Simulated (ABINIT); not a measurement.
# Quasiparticle gap of KCl (Pm-3m) in ABINIT, part 2 of 2

Wanted: ground state, empty states, screening and self-energy for KCl (Pm-3m).

ABINIT 10.8.3; LDA and many-body steps on it, plane waves. Known limits of the many-body steps: not at the basis limit; coarse k mesh.

So far. Step 2 (Ground state): The gap is indirect, with the least direct gap 0.21 eV higher. Step 3 (Bands along the symmetry lines): The gap is 4.364 eV, as in the run before at this level.

### Step 4. Empty states on the mesh, 4×4×4 mesh, 54 bands

Level of this step: DFT, LDA, plane waves, norm-conserving pseudopotentials (ABINIT).

The sums over transitions need many empty states on a uniform mesh; this step solves for them.

Contents of run.abi:

```
acell 3*1.0 Angstrom
rprim 
  3.839196000000 0.000000000000 0.000000000000
  0.000000000000 3.839196000000 0.000000000000
  0.000000000000 0.000000000000 3.839196000000
ntypat 2
znucl 19 17
natom 2
typat 1 2
xred 
  0.000000000000 0.000000000000 0.000000000000
  0.500000000000 0.500000000000 0.500000000000
pp_dirpath "pseudos"
pseudos "K.upf, Cl.upf"
ecut 32
ngkpt 4 4 4
nshiftk 1
shiftk 0 0 0
kptopt 1
chksymbreak 0
iscf -2
irdden 1
istwfk *1
nband 54
nbdbuf 4
tolwfr 1e-09
nstep 60
prtvol 0
indata_prefix "in"
outdata_prefix "out"
tmpdata_prefix "tmp"
```

The run is started by

```
$ OMP_NUM_THREADS=1 mpirun -n 4 abinit run.abi > log
```

Numbers of over 12 decimals in the logs are rounded to 6 here.

What it wrote:

```text
.Version 10.8.3 of ABINIT. v10.8.2 released Aug 2026.

 Symmetries : space group Pm -3 m (#221); Bravais cP (primitive cubic)
[... echo of the input left out ...]
== DATASET  1 ==================================================================
-   mpi_nproc: 4, omp_nthreads: 1 (-1 if OMP is not activated)

--- !DatasetInfo
iteration_state: {dtset: 1, }
dimensions: {natom: 2, nkpt: 10, mband: 54, nsppol: 1, nspinor: 1, nspden: 1, mpw: 3362, }
cutoff_energies: {ecut:  32.0, pawecutdg:  -1.0, }
electrons: {nelect:   1.60000000E+01, charge:   0.00000000E+00, occopt:   1.00000000E+00, tsmear:   1.00000000E-02, }

 Real(R)+Recip(G) space primitive vectors, cartesian coordinates (Bohr,Bohr^-1):
 R(1)=  7.2550290  0.0000000  0.0000000  G(1)=  0.1378354  0.0000000  0.0000000
 R(2)=  0.0000000  7.2550290  0.0000000  G(2)=  0.0000000  0.1378354  0.0000000
 R(3)=  0.0000000  0.0000000  7.2550290  G(3)=  0.0000000  0.0000000  0.1378354
 Unit cell volume ucvol=  3.8187168E+02 bohr^3
 Angles (23,13,12)=  9.00000000E+01  9.00000000E+01  9.00000000E+01 degrees

 getcut: wavevector=  0.0000  0.0000  0.0000  ngfft=  40  40  40
         ecut(hartree)=     32.000   => boxcut(ratio)=   2.16511

--- Pseudopotential description ------------------------------------------------
- K Generated using ONCVPSP code by D. R. Hamann
- 19.00000   9.00000  180309                  znucl, zion, pspdat
12 -1012 2 -1 2170                            pspcod,pspxc,lmax,lloc,mmax
     nproj     2     2     2
  pspatm : epsatm=    8.21740868
         --- l  ekb(1:nproj) -->
             0   10.940065    0.829722
             1    4.437415    0.568178
             2   -3.386874   -1.066382
 pspatm: atomic psp has been read  and splines computed

- Cl Generated using ONCVPSP code by D. R. Hamann
- 17.00000   7.00000  180309                  znucl, zion, pspdat
12 -1012 2 -1 1016                            pspcod,pspxc,lmax,lloc,mmax
     nproj     2     2     2
  pspatm : epsatm=    8.88507506
         --- l  ekb(1:nproj) -->
[...]
pspatm: atomic psp has been read  and splines computed

--------------------------------------------------------------------------------

================================================================================
 prteigrs : about to open file out_EIG
 Non-SCF case, kpt    1 (  0.00000  0.00000  0.00000), residuals and eigenvalues=
  2.63E-10  5.04E-10  1.42E-10  4.59E-10  9.44E-10  2.81E-10  5.03E-10  7.52E-10
  6.86E-10  1.66E-10  2.38E-10  1.81E-10  3.13E-10  9.33E-10  1.51E-10  3.55E-10
  1.99E-10  4.03E-10  6.93E-10  1.15E-10  2.51E-10  9.20E-10  1.21E-10  3.07E-10
[...]
4.36E-10  8.61E-10  1.73E-09  7.86E-08  1.99E-06  3.47E-05
 -9.9284E-01 -4.3363E-01 -3.8930E-01 -3.8930E-01 -3.8930E-01  1.8248E-02
  1.8248E-02  1.8248E-02  1.8639E-01  2.5542E-01  2.5542E-01  4.0877E-01
[...]
1.6025E+00  1.6025E+00  1.6025E+00  1.7151E+00  1.7151E+00  1.7152E+00
 prteigrs : prtvol=0 or 1, do not print more k-points.

--- !ResultsGS
iteration_state: {dtset: 1, }
comment   : Summary of ground state results
lattice_vectors:
- [  7.2550290,   0.0000000,   0.0000000, ]
- [  0.0000000,   7.2550290,   0.0000000, ]
- [  0.0000000,   0.0000000,   7.2550290, ]
lattice_lengths: [   7.25503,    7.25503,    7.25503, ]
lattice_angles: [ 90.000,  90.000,  90.000, ] # degrees, (23, 13, 12)
lattice_volume:   3.8187168E+02
convergence: {deltae:  0.000E+00, res2:  0.000E+00, residm:  9.967E-10, diffor:  0.000E+00, }
etotal    :  -4.64606587E+01
entropy   :   0.00000000E+00
fermie    :   2.60130862E-02
cartesian_stress_tensor: null
pressure_GPa: null
xred      :
- [  0.0000E+00,   0.0000E+00,   0.0000E+00,  K]
- [  5.0000E-01,   5.0000E-01,   5.0000E-01, Cl]
cartesian_forces: null
force_length_stats: {min: null, max: null, mean: null, }

 Integrated electronic density in atomic spheres:
 ------------------------------------------------
 Atom  Sphere_radius  Integrated_density
[...]
================================================================================

 ----iterations are completed or convergence reached----

 Mean square residual over all n,k,spin=   49.609E-11; max=  99.672E-11
 reduced coordinates (array xred) for    2 atoms
       0.000000000000      0.000000000000      0.000000000000
       0.500000000000      0.500000000000      0.500000000000

 cartesian coordinates (angstrom) at end:
    1      0.000000     0.000000     0.000000
    2      1.919598     1.919598     1.919598
 length scales=  1.889726125908  1.889726125908  1.889726125908 bohr
              =  1.000000000000  1.000000000000  1.000000000000 angstroms
 prteigrs : about to open file out_EIG
 Eigenvalues (hartree) for nkpt=  10  k points:
 kpt#   1, nband= 54, wtk=  0.01563, kpt=  0.0000  0.0000  0.0000 (reduced coord)
[...]
1.09291    1.09291    1.19377    1.19377    1.19377    1.32218    1.32218    1.32218
   1.33140    1.40008    1.40008    1.40008    1.57922    1.58484    1.58484    1.58484
   1.60250    1.60250    1.60250    1.71513    1.71514    1.71520
 prteigrs : prtvol=0 or 1, do not print more k-points.

== END DATASET(S) ==============================================================
================================================================================

 -outvars: echo values of variables after computation  --------
            nband          54
             nkpt          10
          spgroup         221
 [... the other variables as echoed above ...]

 Calculation completed.
```

The job ended after 12 s (4 MPI ranks of Arm Neoverse V2, shared host; peak memory 0.27 GiB).

Numbers from this step:

* gap: 4.364 eV
* k of the valence top: 0.5, 0.5, 0
* k of the conduction bottom: 0, 0, 0
* least direct gap: 4.575 eV
* k points computed: 10
* lowest point of the top converged band, above the valence top: 40.51 eV

On this mesh the gap is 4.364 eV.

### Step 5. Screening, 4×4×4 mesh, 50 bands, screening to 108.8 eV

The RPA dielectric matrix is built and inverted for each q.

This step: RPA screening on LDA, plane waves, norm-conserving pseudopotentials.

run.abi, as its differences from that of step 4:

```diff
@@ -20,10 +20,11 @@
 chksymbreak 0
-iscf -2
-irdden 1
 istwfk *1
-nband 54
-nbdbuf 4
-tolwfr 1e-09
-nstep 60
-prtvol 0
+occopt 1
+irdwfk 1
+optdriver 3
+nband 50
+ecuteps 4
+inclvkb 2
+awtr 1
+symchi 1
 indata_prefix "in"
```

What it wrote:

```text
.Version 10.8.3 of ABINIT. v10.8.2 released Aug 2026.

 Symmetries : space group Pm -3 m (#221); Bravais cP (primitive cubic)
[... echo of the input left out ...]
== DATASET  1 ==================================================================
-   mpi_nproc: 4, omp_nthreads: 1 (-1 if OMP is not activated)

--- !DatasetInfo
iteration_state: {dtset: 1, }
dimensions: {natom: 2, nkpt: 10, mband: 50, nsppol: 1, nspinor: 1, nspden: 1, mpw: 3362, }
cutoff_energies: {ecut:  32.0, pawecutdg:  -1.0, }
electrons: {nelect:   1.60000000E+01, charge:   0.00000000E+00, occopt:   1.00000000E+00, tsmear:   1.00000000E-02, }

 SCREENING: Calculation of the susceptibility and dielectric matrices

 Based on a program developped by R.W. Godby, V. Olevano, G. Onida, and L. Reining.
 Incorporated in ABINIT by V. Olevano, G.-M. Rignanese, and M. Torrent.
.Using double precision arithmetic ; gwpc =  8

[... cell and pseudopotentials left out ...]
--------------------------------------------------------------------------------

 ==== K-mesh for the wavefunctions ====
 Number of points in the irreducible wedge :    10
[... list of points left out ...]
 Together with 48 symmetry operations and time-reversal symmetry
 yields    64 points in the full Brillouin Zone.

 ==== Q-mesh for the screening function ====
 Number of points in the irreducible wedge :    10
[... list of points left out ...]
 Together with 48 symmetry operations and time-reversal symmetry
 yields    64 points in the full Brillouin Zone.

 setmesh: FFT mesh size selected  =    25x   25x   25
          total number of points  =        15625

 vcoul_init : cutoff-mode = AUXILIARY_FUNCTION
 q-points for optical limit:   1
     1)      0.000010    0.000020    0.000030

- screening: taking advantage of time-reversal symmetry
- Maximum band index for partially occupied states nbvw = 8
- Remaining bands to be divided among processors   nbcw = 42
- Number of bands treated by each node ~10

 Number of electrons calculated from density =   16.0000; Expected =   16.0000
 average of density, n =  0.041899
 r_s =    1.7861
 omega_plasma =   19.7450 [eV]

 calculating chi0 at frequencies [eV] :
  1    0.000000E+00    0.000000E+00
  2    0.000000E+00    1.974499E+01

--------------------------------------------------------------------------------
  q-point number  1        q = ( 0.000000, 0.000000, 0.000000) [r.l.u.]
--------------------------------------------------------------------------------
[... chi0 elements left out ...]
 For q-point:  0.000010 0.000020 0.000030
  dielectric constant =   2.5304
  dielectric constant without local fields =   2.9813

  Average fulfillment of the sum rule on Im[epsilon] for q-point    1 :     55.39  [%]
[... wings left out ...]
  q-point number  2        q = ( 0.250000, 0.000000, 0.000000) [r.l.u.]
--------------------------------------------------------------------------------
[... chi0 elements left out ...]
  Average fulfillment of the sum rule on Im[epsilon] for q-point    2 :     70.73  [%]

 [... 8 further q-points ...]
```

It took 6.8 s on 4 MPI ranks; peak memory 0.53 GiB; 27 s of CPU time.

This step gave:

```
ε∞ with local fields, on this mesh, along the program's q direction : 2.530
the same without local fields                                       : 2.981
plasma frequency                                                    : 19.75 eV
plane waves in the screening matrix                                 : 147
```

Local fields lower ε∞ by 15 %. On a Γ-centred mesh this coarse the value itself is usually too large, while a short band sum pulls it down.

### Step 6. Self-energy, 4×4×4 mesh, 50 bands, screening to 108.8 eV

The self-energy is evaluated for the states that the input lists, and the levels follow from it, in one-shot runs by the linearised quasiparticle equation.

This step: G0W0 on LDA, plane waves, norm-conserving pseudopotentials.

run.abi, as its differences from that of step 5:

```diff
@@ -23,8 +23,17 @@
 irdwfk 1
-optdriver 3
+optdriver 4
 nband 50
+gwcalctyp 0
+ecutsigx 32
+symsigma 1
+nkptgw 2
+kptgw 
+  0.5000000000 0.5000000000 0.0000000000
+  0.0000000000 0.0000000000 0.0000000000
+bdgw 
+  6 10
+  6 11
 ecuteps 4
-inclvkb 2
-awtr 1
-symchi 1
+irdscr 1
+ppmodel 1
 indata_prefix "in"
```

What it wrote:

```text
.Version 10.8.3 of ABINIT. v10.8.2 released Aug 2026.

 Symmetries : space group Pm -3 m (#221); Bravais cP (primitive cubic)
[... echo of the input left out ...]
== DATASET  1 ==================================================================
-   mpi_nproc: 4, omp_nthreads: 1 (-1 if OMP is not activated)

--- !DatasetInfo
iteration_state: {dtset: 1, }
dimensions: {natom: 2, nkpt: 10, mband: 50, nsppol: 1, nspinor: 1, nspden: 1, mpw: 3362, }
cutoff_energies: {ecut:  32.0, pawecutdg:  -1.0, }
electrons: {nelect:   1.60000000E+01, charge:   0.00000000E+00, occopt:   1.00000000E+00, tsmear:   1.00000000E-02, }

 SIGMA: Calculation of the GW corrections

 Based on a program developped by R.W. Godby, V. Olevano, G. Onida, and L. Reining.
 Incorporated in ABINIT by V. Olevano, G.-M. Rignanese, and M. Torrent.
.Using double precision arithmetic ; gwpc =  8

[... cell and pseudopotentials left out ...]
--------------------------------------------------------------------------------

 ==== K-mesh for the wavefunctions ====
 Number of points in the irreducible wedge :    10
[... list of points left out ...]
 Together with 48 symmetry operations and time-reversal symmetry
 yields    64 points in the full Brillouin Zone.

 ==== Q-mesh for screening function ====
 Number of points in the irreducible wedge :    10
[... list of points left out ...]
 Together with 48 symmetry operations and time-reversal symmetry
 yields    64 points in the full Brillouin Zone.

 vcoul_init : cutoff-mode = AUXILIARY_FUNCTION
 q-points for optical limit:   1
     1)      0.000010    0.000020    0.000030
 setmesh: FFT mesh size selected  =    40x   40x   40
          total number of points  =        64000

 Number of electrons calculated from density =   16.0000; Expected =   16.0000
 average of density, n =  0.041899
 r_s =    1.7861
 omega_plasma =   19.7450 [eV]

 === KS Band Gaps ===
  >>>> For spin  1
   Minimum direct gap =   4.5754 [eV], located at k-point      :   0.0000  0.0000  0.0000
   Fundamental gap    =   4.3641 [eV], Top of valence bands at :   0.5000  0.5000  0.0000
                                       Bottom of conduction at :   0.0000  0.0000  0.0000
 SIGMA fundamental parameters:
 PLASMON POLE MODEL  1
 number of plane-waves for SigmaX                 3287
 number of plane-waves for SigmaC and W            147
 number of plane-waves for wavefunctions          3287
 number of bands                                    50
 number of independent spin polarizations            1
 number of spinorial components                      1
 number of k-points in IBZ                          10
 number of q-points in IBZ                          10
 number of symmetry operations                      48
 number of k-points in BZ                           64
 number of q-points in BZ                           64
 number of frequencies for dSigma/dE                 9
 frequency step for dSigma/dE [eV]                0.25
 number of omega for Sigma on real axis              0
 max omega for Sigma on real axis  [eV]           0.00
 zcut for avoiding poles [eV]                     0.10

 EPSILON^-1 parameters (SCR file):
 dimension of the eps^-1 matrix on file            147
 dimension of the eps^-1 matrix used               147
 number of plane-waves for wavefunctions          3287
 number of bands                                    50
 number of q-points in IBZ                          10
 number of frequencies                               2
 number of real frequencies                          1
 number of imag frequencies                          1

 matrix elements of self-energy operator (all in [eV])

 Perturbative Calculation

--- !SelfEnergy_ee
iteration_state: {dtset: 1, }
kpoint     : [   0.500,    0.500,    0.000, ]
spin       : 1
KS_gap     :    5.807
QP_gap     :    9.130
Delta_QP_KS:    3.323
data: !SigmaeeData |
     Band     E0 <VxcDFT>   SigX SigC(E0)      Z dSigC/dE  Sig(E)    E-E0       E
        6  -0.527 -13.141 -17.932   2.601   0.801  -0.248 -14.895  -1.754  -2.281
        7  -0.527 -13.141 -17.932   2.601   0.801  -0.248 -14.895  -1.754  -2.281
        8   0.708 -14.212 -18.713   2.493   0.803  -0.245 -15.826  -1.613  -0.905
        9   6.515  -8.500  -3.630  -2.893   0.865  -0.156  -6.790   1.710   8.225
       10   7.678  -9.675  -4.394  -2.915   0.861  -0.162  -7.638   2.037   9.715

--- !SelfEnergy_ee
iteration_state: {dtset: 1, }
kpoint     : [   0.000,    0.000,    0.000, ]
spin       : 1
KS_gap     :    4.575
QP_gap     :    7.586
Delta_QP_KS:    3.011
data: !SigmaeeData |
     Band     E0 <VxcDFT>   SigX SigC(E0)      Z dSigC/dE  Sig(E)    E-E0       E
        6   0.497 -14.027 -18.565   2.500   0.804  -0.244 -15.665  -1.638  -1.141
        7   0.497 -14.027 -18.565   2.500   0.804  -0.244 -15.665  -1.638  -1.141
        8   0.497 -14.027 -18.565   2.500   0.804  -0.244 -15.665  -1.638  -1.141
        9   5.072  -8.504  -3.956  -2.955   0.862  -0.160  -7.131   1.373   6.445
       10   6.950  -8.940  -3.847  -2.851   0.864  -0.157  -7.002   1.937   8.888
       11   6.950  -8.940  -3.847  -2.851   0.864  -0.157  -7.002   1.937   8.888

== END DATASET(S) ==============================================================
================================================================================

 -outvars: echo values of variables after computation  --------
           etotal      0.0000000000E+00
            nband          50
             nkpt          10
          spgroup         221
 [... the other variables as echoed above ...]

 Calculation completed.
```

Run time: 4 s. Hardware: 4 MPI ranks; peak memory 0.59 GiB; 16 s of CPU time.

This step gave:

```
G0W0 gap on the points computed              : 7.350 eV
starting gap on the mesh                     : 4.364 eV
k of the valence top                         : 0.5, 0.5, 0
k of the conduction bottom                   : 0, 0, 0
Z at the valence top                         : 0.803
Z at the conduction bottom                   : 0.862
least direct G0W0 gap on the computed points : 7.586 eV
```

The gap on the mesh goes from 4.36 eV to 7.35 eV, a correction of +2.99 eV.

Limits: finite bands, cutoff and mesh; coarse k mesh. v1 is the top filled band, c1 the lowest empty one. The levels before and after the correction (eV, zero at the valence-band top of each column):

```
           conduction bottom  valence top
Kohn-Sham               4.36         0.00
     G0W0               7.35         0.00
```

```
                       level  energy (eV)
Kohn-Sham  (0.5 0.5 0) v3-v2       -1.235
Kohn-Sham     (0.5 0.5 0) v1        0.000
Kohn-Sham     (0.5 0.5 0) c1        5.807
Kohn-Sham     (0.5 0.5 0) c2        6.971
Kohn-Sham            Γ v3-v1       -0.211
Kohn-Sham               Γ c1        4.364
Kohn-Sham            Γ c2-c3        6.243
     G0W0  (0.5 0.5 0) v3-v2       -1.376
     G0W0     (0.5 0.5 0) v1        0.000
     G0W0     (0.5 0.5 0) c1        9.130
     G0W0     (0.5 0.5 0) c2       10.620
     G0W0            Γ v3-v1       -0.236
     G0W0               Γ c1        7.350
     G0W0            Γ c2-c3        9.793
```

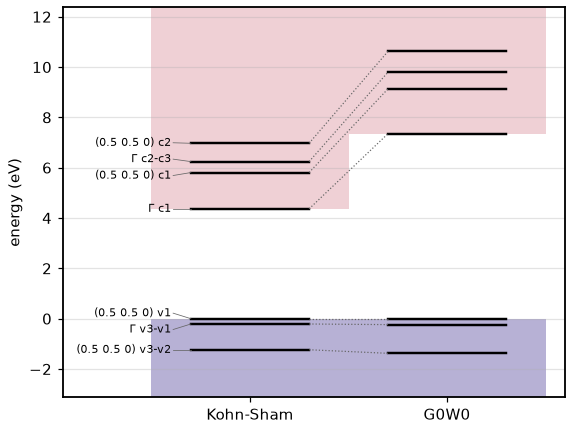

Levels before and after the correction. Shaded: valence and conduction bands.

### Step 7. Where the time went

Times are wall times on 4 MPI ranks of Arm Neoverse V2, shared host, good to a factor of about two.

```
                          step   time  share  memory (GiB)
                  ground state  6.9 s   17 %          0.29
bands along the symmetry lines   11 s   27 %          0.28
      empty states on the mesh   12 s   29 %          0.27
                     screening  6.8 s   17 %          0.53
                   self-energy    4 s   10 %          0.59
```

### Step 8. What came out

```json
{
  "LDA gap": "4.36 eV, indirect",
  "G0W0 gap on the mesh": "7.35 eV",
  "GW settings": "4×4×4 mesh, 50 bands, screening to 108.8 eV, Godby-Needs plasmon pole",
  "known limits": "not at the basis limit; coarse k mesh"
}
```

**Reading.** G0W0 moves the gap on the mesh from 4.36 eV to 7.35 eV (+2.99 eV), with Z of 0.80 and 0.86 at the edges. Local fields lower the RPA ε∞ on this mesh from 2.98 to 2.53; a Γ-centred mesh this coarse tends to raise both, most where the direct gap is narrow, while a short band sum lowers them. Only 2 of the mesh's irreducible points were corrected, so a valley elsewhere could overtake. Bands and cutoff are finite, so the gap is not at the basis limit. The miss can reach some tenths of an eV and take either sign; the mesh is an error of its own. In the G0W0 run levels were corrected at 2 k points alone, so a gap called «on the mesh» is the least over those, and an edge elsewhere would be missed. The 4×4×4 mesh is coarse for this cell, which bears on the long-range parts of exchange and screening.

[Paths, hosts, dates, memory and timing lines, banners, echoed tables and standing remarks are left out of the program output.]

[Logs are printed without paths, hosts, clocks, repeated set-up lines and the standing remarks that a program may print on its own settings, such as how far it seeks lower states.]

[Runs of the session that timed out or met a known fault of the program may be left out.]

[Hosts, paths, dates, database ids (printed as entryN), source tags and the programs' standing remarks are cut or masked in the printed files.]

[G0W0 gaps are taken among the corrected bands and points alone; a level outside them can change the order at an edge.]

[Where the unnamed code stands beside ABINIT at settings called matched, ABINIT's density can come from a denser mesh and the files from another edition; pairs whose starting gaps differed by over 0.03 eV were left out, so agreement reads better than it is.]
